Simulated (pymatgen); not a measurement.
# CeAlCu with part of its Al replaced by Ga

CeAlCu, hexagonal, space group P6̄2m (No. 189), a = 7.166 Å and c = 4.110 Å (computed by DFT). Kinematic patterns for neutrons of 2.52 Å, with 40 % of the Al atoms replaced at random by Ga. Each pattern is scaled to its strongest line.

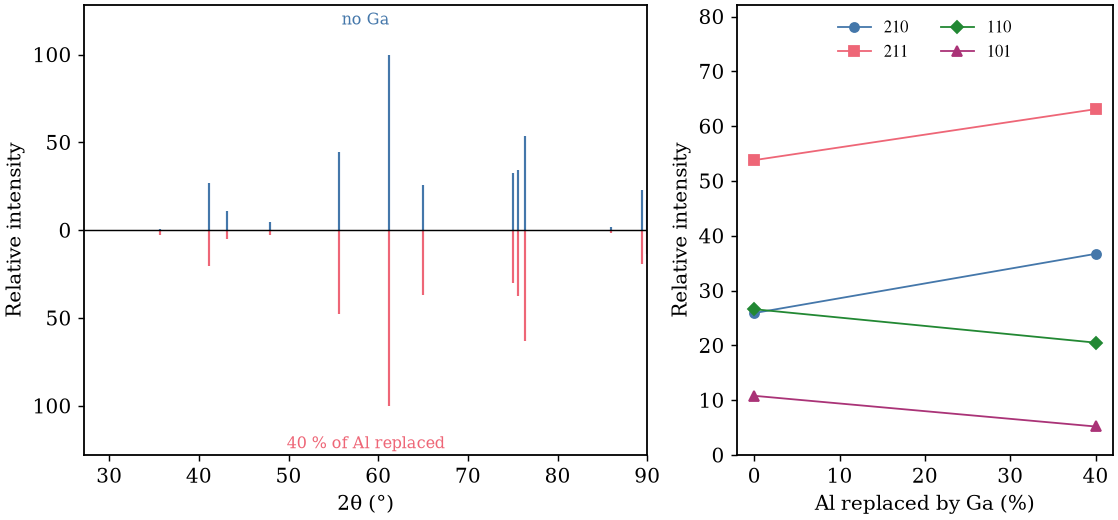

(210) at 64.98° changes most, from 26 % of the strongest line to 37 %. For neutrons Al has a scattering length of 3.4 fm and Ga one of 7.3 fm, so the site's average goes to 5.0 fm. The cell was kept fixed, so the lines stay where they are; in a real solid solution the lattice constants would change too and shift them. The run says nothing on whether this crystal structure is the stable one.

What the underlying runs cost (pymatgen, neutron powder pattern, CeAlCu): 2 runs, 1.3 s each, on 1 thread of Arm Neoverse V2, shared host.
